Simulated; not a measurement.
C₂H₂BrClO: molecular dynamics

The run: molecular dynamics of C₂H₂BrClO. Method and program: RKS revPBE/def2-SVP.

The geometry comes from this level: PBE0-D4/def2-TZVP. Figures and captions count atoms from 1; the log counts them from 0 in places.

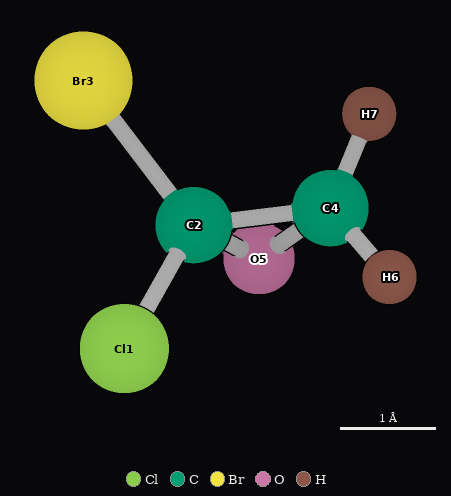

Figure 1. The starting structure (ball-and-stick view, seen at a tilt; atoms are numbered from 1 in the order of the input).

### The input
```yaml
crystal:
  periodic: [false, false, false]
  atoms:
    - {symbol: Cl, position_ang: [-2.086787, 0.313024, 0.200599]}
    - {symbol: C, position_ang: [-0.344484, 0.423969, 0.213919]}
    - {symbol: Br, position_ang: [0.309460, 1.445653, 1.701548]}
    - {symbol: C, position_ang: [0.470660, -0.633432, -0.356928]}
    - {symbol: O, position_ang: [0.263984, 0.646380, -0.987535]}
    - {symbol: H, position_ang: [-0.022595, -1.466446, -0.847281]}
    - {symbol: H, position_ang: [1.471062, -0.797149, 0.029877]}
basis:
  gaussian: {orbitals: def2-SVP}
hamiltonian: {xc: {name: revPBE}}
md: {timestep: 0.5 fs, n_steps: 20, ensemble: nve, temperature: 500, initial_velocities: maxwell_boltzmann, seed: 533}
```

Hardware: 4 threads of Arm Neoverse V1, 23 GiB of memory available, shared host.

Run as:
```bash
dft run in.yaml --threads 4 --pin off --events-out ev --progress --plain --max-ram 10444MiB
```

### What the program printed
```
Functional definition: revPBE
  name "revPBE"
  cite "Zhang & Yang, Phys. Rev. Lett. 80, 890 (1998) doi:10.1103/PhysRevLett.80.890"
  cite "Perdew, Burke & Ernzerhof, Phys. Rev. Lett. 77, 3865 (1996) doi:10.1103/PhysRevLett.77.3865"
  parameter kappa = 1.245
  parameter beta = 0.06672455060314922
  exchange = pbe_x(kappa = kappa, mu = beta*pi^2/3)
  correlation = pbe_c(beta = beta)
1115 factors; their error is unknown
mean field evaluation 1: about -86692.2090 eV, gradient 4.2e1 eV
mean field evaluation 2: about -86680.4745 eV, gradient 8.3e1 eV
mean field evaluation 4: about -86696.1277 eV, gradient 6.8e0 eV
mean field evaluation 8: about -86696.2191 eV, gradient 2.3e-1 eV
mean field evaluation 16: about -86696.1219 eV, gradient 2.8e-4 eV
mean field -86696.12188850 eV, -3186.0237146603 hartree, gradient 3.5e-5 eV, S^2 0.000000; 0 other end points of the search recorded, 0 dependent functions left out
the calculation of the forces begins
reference -86696.12192306 eV, -3186.0237159304 hartree; 37, 37 occupied and 65, 65 virtual orbitals, 1115 factors
md step     0: t =     0.00 fs  T =   500.0 K  F+E_penalty+E_count = -86696.12188850 eV  E_kin = 0.323150 eV  conserved = -86695.79873850 eV  (29 SCF iters)
these checks for a lower state are left out or cut short: starts, cluster_reference, orbital_swaps, neighbouring_geometries, increment
1115 factors; their error is unknown
mean field -86696.08790064 eV, -3186.0224656296 hartree, gradient 1.8e-5 eV, S^2 0.000000; 0 other end points of the search recorded, 0 dependent functions left out
[... from here on the field's lines of each further geometry are left out, up to the last ...]
md step     1: t =     0.50 fs  T =   448.4 K  F+E_penalty+E_count = -86696.08790064 eV  E_kin = 0.289792 eV  conserved = -86695.79810821 eV  (32 SCF iters)
md step     2: t =     1.00 fs  T =   377.1 K  F+E_penalty+E_count = -86696.04083944 eV  E_kin = 0.243728 eV  conserved = -86695.79711186 eV  (31 SCF iters)
md step     3: t =     1.50 fs  T =   309.8 K  F+E_penalty+E_count = -86695.99637378 eV  E_kin = 0.200194 eV  conserved = -86695.79617948 eV  (31 SCF iters)
md step     4: t =     2.00 fs  T =   267.9 K  F+E_penalty+E_count = -86695.96890127 eV  E_kin = 0.173112 eV  conserved = -86695.79578905 eV  (32 SCF iters)
md step     5: t =     2.50 fs  T =   260.4 K  F+E_penalty+E_count = -86695.96445022 eV  E_kin = 0.168318 eV  conserved = -86695.79613202 eV  (32 SCF iters)
md step     6: t =     3.00 fs  T =   279.9 K  F+E_penalty+E_count = -86695.97785534 eV  E_kin = 0.180892 eV  conserved = -86695.79696372 eV  (31 SCF iters)
md step     7: t =     3.50 fs  T =   307.2 K  F+E_penalty+E_count = -86695.99631530 eV  E_kin = 0.198515 eV  conserved = -86695.79780048 eV  (32 SCF iters)
md step     8: t =     4.00 fs  T =   322.3 K  F+E_penalty+E_count = -86696.00657234 eV  E_kin = 0.208316 eV  conserved = -86695.79825617 eV  (32 SCF iters)
md step     9: t =     4.50 fs  T =   313.5 K  F+E_penalty+E_count = -86696.00086472 eV  E_kin = 0.202644 eV  conserved = -86695.79822119 eV  (31 SCF iters)
md step    10: t =     5.00 fs  T =   280.2 K  F+E_penalty+E_count = -86695.97889779 eV  E_kin = 0.181085 eV  conserved = -86695.79781261 eV  (31 SCF iters)
md step    11: t =     5.50 fs  T =   230.7 K  F+E_penalty+E_count = -86695.94632806 eV  E_kin = 0.149094 eV  conserved = -86695.79723432 eV  (32 SCF iters)
md step    12: t =     6.00 fs  T =   178.1 K  F+E_penalty+E_count = -86695.91175294 eV  E_kin = 0.115086 eV  conserved = -86695.79666723 eV  (32 SCF iters)
md step    13: t =     6.50 fs  T =   135.6 K  F+E_penalty+E_count = -86695.88387118 eV  E_kin = 0.087640 eV  conserved = -86695.79623070 eV  (32 SCF iters)
md step    14: t =     7.00 fs  T =   113.8 K  F+E_penalty+E_count = -86695.86951151 eV  E_kin = 0.073525 eV  conserved = -86695.79598624 eV  (32 SCF iters)
md step    15: t =     7.50 fs  T =   118.5 K  F+E_penalty+E_count = -86695.87254639 eV  E_kin = 0.076590 eV  conserved = -86695.79595670 eV  (33 SCF iters)
md step    16: t =     8.00 fs  T =   150.6 K  F+E_penalty+E_count = -86695.89344721 eV  E_kin = 0.097306 eV  conserved = -86695.79614158 eV  (31 SCF iters)
md step    17: t =     8.50 fs  T =   205.4 K  F+E_penalty+E_count = -86695.92926604 eV  E_kin = 0.132744 eV  conserved = -86695.79652175 eV  (32 SCF iters)
md step    18: t =     9.00 fs  T =   273.7 K  F+E_penalty+E_count = -86695.97397103 eV  E_kin = 0.176918 eV  conserved = -86695.79705332 eV  (29 SCF iters)
md step    19: t =     9.50 fs  T =   342.8 K  F+E_penalty+E_count = -86696.01921686 eV  E_kin = 0.221562 eV  conserved = -86695.79765500 eV  (32 SCF iters)
the calculation of the forces begins
reference -86696.05575560 eV, -3186.0212843210 hartree; 37, 37 occupied and 65, 65 virtual orbitals, 1115 factors
1115 factors; their error is unknown
mean field evaluation 192: about -86696.0557 eV, gradient 1.9e-2 eV
mean field -86696.05572064 eV, -3186.0212830362 hartree, gradient 2.4e-5 eV, S^2 0.000000; 1 other end points of the search recorded, 0 dependent functions left out
the calculation of the forces begins
reference -86696.05575560 eV, -3186.0212843210 hartree; 37, 37 occupied and 65, 65 virtual orbitals, 1115 factors
md step    20: t =    10.00 fs  T =   398.5 K  F+E_penalty+E_count = -86696.05572064 eV  E_kin = 0.257524 eV  conserved = -86695.79819701 eV  (29 SCF iters)
```

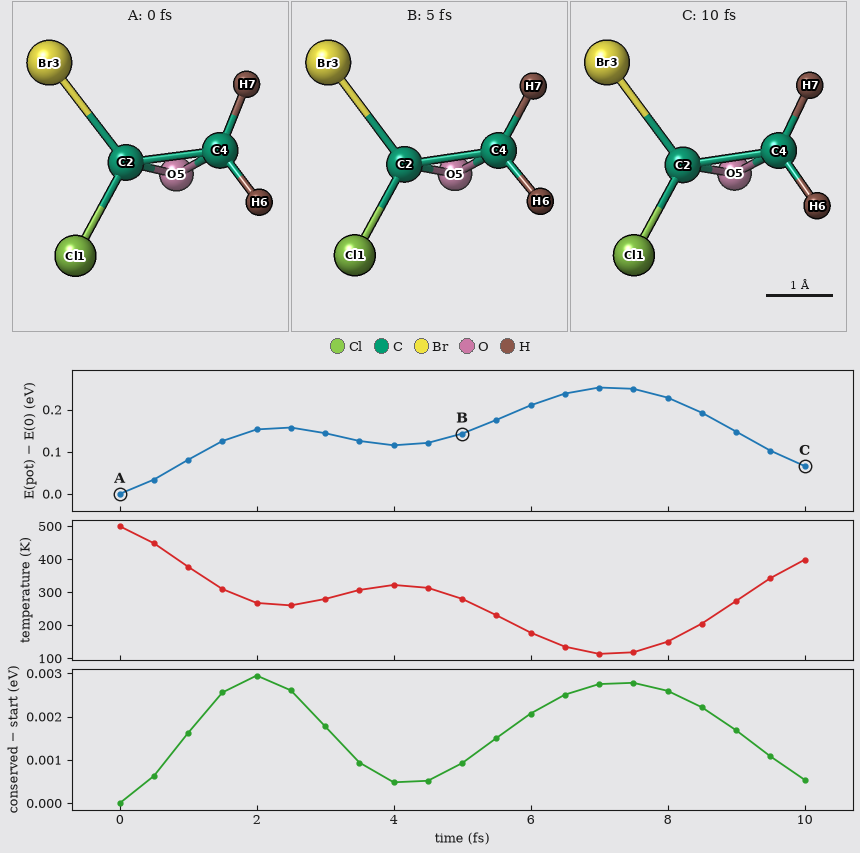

Figure 2. Frames of the molecular dynamics (ball-and-stick, seen at a tilt) above the curves, on which the letters mark them. The trajectory kept here has 21 frames over 10 fs. The temperature starts at 500 K, ranges from 114 to 500 K and averages 221 K over the second half. The potential energy ends 0.066 eV above its first value. The conserved quantity stays within 0.003 eV. After an unweighted best fit of the last frame on the first, the root-mean-square displacement is 0.06 Å, and H7 has moved furthest (0.10 Å).

```
Total energy: -86696.05575560 eV, -3186.0212843210 hartree
Atom 0 at    -2.082273     0.303261     0.208094 Å, force    -1.390033     0.078684    -0.153896 eV/Å
Atom 1 at    -0.370586     0.453838     0.178230 Å, force     1.437236    -0.756934     0.395322 eV/Å
Atom 2 at     0.309527     1.447472     1.705123 Å, force     0.138280     0.345258     0.389778 eV/Å
Atom 3 at     0.462250    -0.657879    -0.349870 Å, force    -0.807717    -0.416235    -0.374562 eV/Å
Atom 4 at     0.285715     0.668588    -1.003859 Å, force     0.334533    -0.589367    -0.273896 eV/Å
Atom 5 at    -0.090346    -1.513200    -0.842244 Å, force     0.330510     0.695110     0.130808 eV/Å
Atom 6 at     1.441091    -0.968344     0.078103 Å, force    -0.042809     0.643483    -0.113554 eV/Å
Dipole moment:     0.099841    -0.395995     0.000961 e Å
```

### Trajectory as extended XYZ (Å, eV, eV/Å), 21 frames, from step=0 to step=20
```
7
Properties=species:S:1:pos:R:3:forces:R:3 step=0 time_fs=0.0 energy=-86696.12189 temperature=500.0
Cl   -2.0868    0.3130    0.2006   -0.9029  -0.0607   0.0213
C    -0.3445    0.4240    0.2139   -0.1764   0.1781   0.2817
Br    0.3095    1.4457    1.7015    0.2628   0.4135   0.6229
C     0.4707   -0.6334   -0.3569    0.2107  -0.3330  -0.0750
O     0.2640    0.6464   -0.9875    0.2408   0.5625  -0.8060
H    -0.0226   -1.4664   -0.8473   -0.2759  -0.5837  -0.2887
H     1.4711   -0.7971    0.0299    0.6410  -0.1767   0.2437
7
Properties=species:S:1:pos:R:3:forces:R:3 step=1 time_fs=0.5 energy=-86696.08790 temperature=448.4
Cl   -2.0858    0.3125    0.2010   -0.9607  -0.0543   0.0081
C    -0.3464    0.4258    0.2104   -0.0999   0.1261   0.4073
Br    0.3094    1.4456    1.7016    0.2545   0.4096   0.6086
C     0.4700   -0.6335   -0.3568    0.0552   0.1485   0.0895
O     0.2642    0.6471   -0.9867    0.3076   0.5496  -0.9049
H    -0.0105   -1.4586   -0.8328   -0.6756  -1.0667  -0.6538
H     1.4541   -0.8188    0.0259    1.1188  -0.1128   0.4452
7
Properties=species:S:1:pos:R:3:forces:R:3 step=2 time_fs=1.0 energy=-86696.04084 temperature=377.1
Cl   -2.0848    0.3121    0.2014   -1.0172  -0.0478  -0.0050
C    -0.3483    0.4276    0.2070   -0.0227   0.0707   0.5303
Br    0.3094    1.4456    1.7016    0.2461   0.4059   0.5943
C     0.4694   -0.6335   -0.3567   -0.0484   0.5874   0.2467
O     0.2645    0.6479   -0.9859    0.3749   0.5271  -0.9985
H     0.0001   -1.4534   -0.8199   -1.0388  -1.4950  -0.9805
H     1.4399   -0.8406    0.0230    1.5060  -0.0484   0.6126
7
Properties=species:S:1:pos:R:3:forces:R:3 step=3 time_fs=1.5 energy=-86695.99637 temperature=309.8
Cl   -2.0839    0.3116    0.2018   -1.0719  -0.0410  -0.0179
C    -0.3503    0.4295    0.2036    0.0522   0.0151   0.6509
Br    0.3093    1.4456    1.7017    0.2376   0.4026   0.5802
C     0.4688   -0.6334   -0.3566   -0.0902   0.8837   0.3722
O     0.2649    0.6488   -0.9854    0.4417   0.4968  -1.0861
H     0.0081   -1.4517   -0.8094   -1.3136  -1.7866  -1.2205
H     1.4292   -0.8626    0.0216    1.7443   0.0294   0.7213
7
Properties=species:S:1:pos:R:3:forces:R:3 step=4 time_fs=2.0 energy=-86695.96890 temperature=267.9
Cl   -2.0831    0.3111    0.2023   -1.1244  -0.0338  -0.0304
C    -0.3522    0.4313    0.2004    0.1227  -0.0382   0.7686
Br    0.3093    1.4456    1.7018    0.2289   0.3998   0.5663
C     0.4681   -0.6331   -0.3563   -0.0736   0.9496   0.4432
O     0.2653    0.6497   -0.9850    0.5065   0.4605  -1.1666
H     0.0130   -1.4543   -0.8018   -1.4571  -1.8710  -1.3355
H     1.4227   -0.8845    0.0219    1.7971   0.1331   0.7544
7
Properties=species:S:1:pos:R:3:forces:R:3 step=5 time_fs=2.5 energy=-86695.96445 temperature=260.4
Cl   -2.0824    0.3106    0.2027   -1.1744  -0.0263  -0.0426
C    -0.3541    0.4332    0.1974    0.1880  -0.0875   0.8818
Br    0.3093    1.4457    1.7019    0.2202   0.3975   0.5527
C     0.4674   -0.6326   -0.3560   -0.0125   0.7445   0.4489
O     0.2658    0.6508   -0.9847    0.5680   0.4196  -1.2383
H     0.0144   -1.4614   -0.7974   -1.4511  -1.7179  -1.3112
H     1.4205   -0.9061    0.0240    1.6618   0.2702   0.7087
7
Properties=species:S:1:pos:R:3:forces:R:3 step=6 time_fs=3.0 energy=-86695.97786 temperature=279.9
Cl   -2.0817    0.3101    0.2031   -1.2213  -0.0186  -0.0542
C    -0.3560    0.4350    0.1945    0.2484  -0.1325   0.9879
Br    0.3092    1.4457    1.7020    0.2115   0.3957   0.5395
C     0.4668   -0.6320   -0.3556    0.0752   0.2935   0.3944
O     0.2664    0.6518   -0.9847    0.6248   0.3745  -1.2992
H     0.0123   -1.4726   -0.7961   -1.3091  -1.3511  -1.1638
H     1.4223   -0.9271    0.0278    1.3704   0.4385   0.5954
7
Properties=species:S:1:pos:R:3:forces:R:3 step=7 time_fs=3.5 energy=-86695.99631 temperature=307.2
Cl   -2.0812    0.3096    0.2035   -1.2647  -0.0106  -0.0653
C    -0.3578    0.4368    0.1918    0.3058  -0.1741   1.0833
Br    0.3092    1.4458    1.7021    0.2029   0.3943   0.5267
C     0.4661   -0.6313   -0.3551    0.1726  -0.3230   0.2976
O     0.2671    0.6530   -0.9848    0.6752   0.3249  -1.3464
H     0.0071   -1.4870   -0.7976   -1.0689  -0.8384  -0.9312
H     1.4274   -0.9470    0.0331    0.9771   0.6269   0.4354
7
Properties=species:S:1:pos:R:3:forces:R:3 step=8 time_fs=4.0 energy=-86696.00657 temperature=322.3
Cl   -2.0807    0.3091    0.2039   -1.3042  -0.0026  -0.0759
C    -0.3596    0.4385    0.1894    0.3626  -0.2136   1.1638
Br    0.3092    1.4458    1.7023    0.1946   0.3929   0.5141
C     0.4655   -0.6307   -0.3545    0.2654  -1.0011   0.1811
O     0.2678    0.6542   -0.9852    0.7177   0.2700  -1.3774
H    -0.0007   -1.5034   -0.8013   -0.7776  -0.2649  -0.6588
H     1.4348   -0.9654    0.0393    0.5414   0.8193   0.2531
7
Properties=species:S:1:pos:R:3:forces:R:3 step=9 time_fs=4.5 energy=-86696.00086 temperature=313.5
Cl   -2.0803    0.3086    0.2043   -1.3395   0.0054  -0.0858
C    -0.3613    0.4403    0.1872    0.4219  -0.2530   1.2255
Br    0.3092    1.4459    1.7024    0.1867   0.3915   0.5019
C     0.4649   -0.6302   -0.3539    0.3426  -1.6465   0.0634
O     0.2687    0.6554   -0.9857    0.7508   0.2093  -1.3895
H    -0.0103   -1.5205   -0.8066   -0.4767   0.2942  -0.3853
H     1.4435   -0.9818    0.0462    0.1142   0.9991   0.0697
7
Properties=species:S:1:pos:R:3:forces:R:3 step=10 time_fs=5.0 energy=-86695.97890 temperature=280.2
Cl   -2.0800    0.3081    0.2047   -1.3703   0.0133  -0.0950
C    -0.3629    0.4419    0.1852    0.4864  -0.2937   1.2648
Br    0.3092    1.4460    1.7026    0.1792   0.3899   0.4901
C     0.4644   -0.6301   -0.3533    0.3958  -2.1928  -0.0436
O     0.2697    0.6567   -0.9865    0.7730   0.1428  -1.3808
H    -0.0211   -1.5369   -0.8129   -0.1952   0.7876  -0.1365
H     1.4525   -0.9959    0.0532   -0.2688   1.1530  -0.0990
7
Properties=species:S:1:pos:R:3:forces:R:3 step=11 time_fs=5.5 energy=-86695.94633 temperature=230.7
Cl   -2.0798    0.3076    0.2050   -1.3966   0.0210  -0.1036
C    -0.3644    0.4436    0.1835    0.5583  -0.3368   1.2792
Br    0.3092    1.4461    1.7028    0.1722   0.3880   0.4786
C     0.4640   -0.6305   -0.3527    0.4190  -2.6043  -0.1350
O     0.2708    0.6580   -0.9875    0.7831   0.0707  -1.3501
H    -0.0323   -1.5513   -0.8194    0.0509   1.1888   0.0743
H     1.4608   -1.0072    0.0601   -0.5869   1.2726  -0.2433
7
Properties=species:S:1:pos:R:3:forces:R:3 step=12 time_fs=6.0 energy=-86695.91175 temperature=178.1
Cl   -2.0797    0.3071    0.2054   -1.4181   0.0285  -0.1116
C    -0.3657    0.4451    0.1820    0.6390  -0.3827   1.2671
Br    0.3092    1.4462    1.7030    0.1658   0.3856   0.4675
C     0.4636   -0.6314   -0.3522    0.4084  -2.8690  -0.2103
O     0.2721    0.6593   -0.9887    0.7804  -0.0057  -1.2970
H    -0.0434   -1.5630   -0.8258    0.2552   1.4900   0.2427
H     1.4678   -1.0154    0.0663   -0.8308   1.3534  -0.3585
7
Properties=species:S:1:pos:R:3:forces:R:3 step=13 time_fs=6.5 energy=-86695.88387 temperature=135.6
Cl   -2.0797    0.3066    0.2058   -1.4347   0.0356  -0.1189
C    -0.3670    0.4466    0.1808    0.7286  -0.4313   1.2282
Br    0.3093    1.4463    1.7032    0.1601   0.3828   0.4569
C     0.4634   -0.6328   -0.3516    0.3623  -2.9893  -0.2712
O     0.2734    0.6605   -0.9900    0.7645  -0.0853  -1.2219
H    -0.0539   -1.5710   -0.8316    0.4170   1.6933   0.3693
H     1.4727   -1.0204    0.0716   -0.9979   1.3942  -0.4424
7
Properties=species:S:1:pos:R:3:forces:R:3 step=14 time_fs=7.0 energy=-86695.86951 temperature=113.8
Cl   -2.0797    0.3061    0.2061   -1.4461   0.0425  -0.1255
C    -0.3681    0.4479    0.1798    0.8266  -0.4821   1.1634
Br    0.3093    1.4464    1.7034    0.1550   0.3794   0.4467
C     0.4632   -0.6349   -0.3512    0.2803  -2.9737  -0.3199
O     0.2749    0.6618   -0.9916    0.7354  -0.1662  -1.1263
H    -0.0634   -1.5750   -0.8365    0.5373   1.8051   0.4561
H     1.4753   -1.0221    0.0760   -1.0885   1.3950  -0.4944
7
Properties=species:S:1:pos:R:3:forces:R:3 step=15 time_fs=7.5 energy=-86695.87255 temperature=118.5
Cl   -2.0799    0.3056    0.2065   -1.4522   0.0490  -0.1316
C    -0.3691    0.4492    0.1791    0.9311  -0.5340   1.0747
Br    0.3093    1.4466    1.7037    0.1506   0.3755   0.4369
C     0.4631   -0.6375   -0.3507    0.1629  -2.8314  -0.3585
O     0.2764    0.6631   -0.9933    0.6936  -0.2469  -1.0122
H    -0.0716   -1.5747   -0.8403    0.6171   1.8309   0.5050
H     1.4752   -1.0205    0.0791   -1.1031   1.3568  -0.5141
7
Properties=species:S:1:pos:R:3:forces:R:3 step=16 time_fs=8.0 energy=-86695.89345 temperature=150.6
Cl   -2.0802    0.3052    0.2068   -1.4526   0.0553  -0.1370
C    -0.3698    0.4504    0.1786    1.0395  -0.5856   0.9648
Br    0.3093    1.4467    1.7040    0.1469   0.3710   0.4274
C     0.4630   -0.6407   -0.3504    0.0118  -2.5697  -0.3879
O     0.2781    0.6643   -0.9952    0.6399  -0.3255  -0.8824
H    -0.0784   -1.5700   -0.8429    0.6559   1.7740   0.5161
H     1.4725   -1.0155    0.0810   -1.0415   1.2806  -0.5009
7
Properties=species:S:1:pos:R:3:forces:R:3 step=17 time_fs=8.5 energy=-86695.92927 temperature=205.4
Cl   -2.0806    0.3047    0.2072   -1.4470   0.0613  -0.1420
C    -0.3704    0.4515    0.1783    1.1484  -0.6355   0.8375
Br    0.3094    1.4469    1.7042    0.1439   0.3658   0.4181
C     0.4629   -0.6445   -0.3502   -0.1695  -2.1934  -0.4078
O     0.2799    0.6655   -0.9972    0.5755  -0.4004  -0.7401
H    -0.0836   -1.5611   -0.8443    0.6514   1.6344   0.4880
H     1.4673   -1.0076    0.0817   -0.9027   1.1679  -0.4538
7
Properties=species:S:1:pos:R:3:forces:R:3 step=18 time_fs=9.0 energy=-86695.97397 temperature=273.7
Cl   -2.0810    0.3042    0.2075   -1.4349   0.0672  -0.1464
C    -0.3707    0.4524    0.1781    1.2539  -0.6818   0.6970
Br    0.3094    1.4471    1.7045    0.1415   0.3598   0.4088
C     0.4628   -0.6486   -0.3500   -0.3748  -1.7054  -0.4156
O     0.2818    0.6666   -0.9994    0.5019  -0.4702  -0.5887
H    -0.0872   -1.5483   -0.8445    0.5990   1.4096   0.4171
H     1.4600   -0.9968    0.0813   -0.6866   1.0208  -0.3723
7
Properties=species:S:1:pos:R:3:forces:R:3 step=19 time_fs=9.5 energy=-86696.01922 temperature=342.8
Cl   -2.0816    0.3037    0.2078   -1.4160   0.0729  -0.1503
C    -0.3708    0.4532    0.1781    1.3516  -0.7229   0.5481
Br    0.3095    1.4473    1.7048    0.1396   0.3529   0.3995
C     0.4626   -0.6531   -0.3499   -0.5932  -1.1098  -0.4069
O     0.2837    0.6676   -1.0016    0.4210  -0.5335  -0.4321
H    -0.0893   -1.5320   -0.8437    0.4935   1.0966   0.2992
H     1.4510   -0.9836    0.0800   -0.3965   0.8436  -0.2574
7
Properties=species:S:1:pos:R:3:forces:R:3 step=20 time_fs=10.0 energy=-86696.05572 temperature=398.5
Cl   -2.0823    0.3033    0.2081   -1.3900   0.0787  -0.1539
C    -0.3706    0.4538    0.1782    1.4372  -0.7569   0.3953
Br    0.3095    1.4475    1.7051    0.1383   0.3453   0.3898
C     0.4622   -0.6579   -0.3499   -0.8077  -0.4162  -0.3746
O     0.2857    0.6686   -1.0039    0.3345  -0.5894  -0.2739
H    -0.0903   -1.5132   -0.8422    0.3305   0.6951   0.1308
H     1.4411   -0.9683    0.0781   -0.0428   0.6435  -0.1136
```

### Summary

| quantity | value |
| --- | --- |
| outcome | finished |
| mean temperature over the second half | 221 K |
| trajectory | 20 steps, 10 fs |
| ensemble | nve |
| temperature in the input | 500 K |
| time step | 0.5 fs |
| potential energy (last step) | −86696.0558 eV |
| SCF solution under orbital rotations (last step) | stable |
| largest force (length of the vector) (last step) | 1.672 eV/Å |
| dipole moment (last step) | 1.96 D |
| wall time | 24 s (CPU time 89 s) |
| peak memory | 0.44 GiB |

So short a trajectory is not equilibrated.
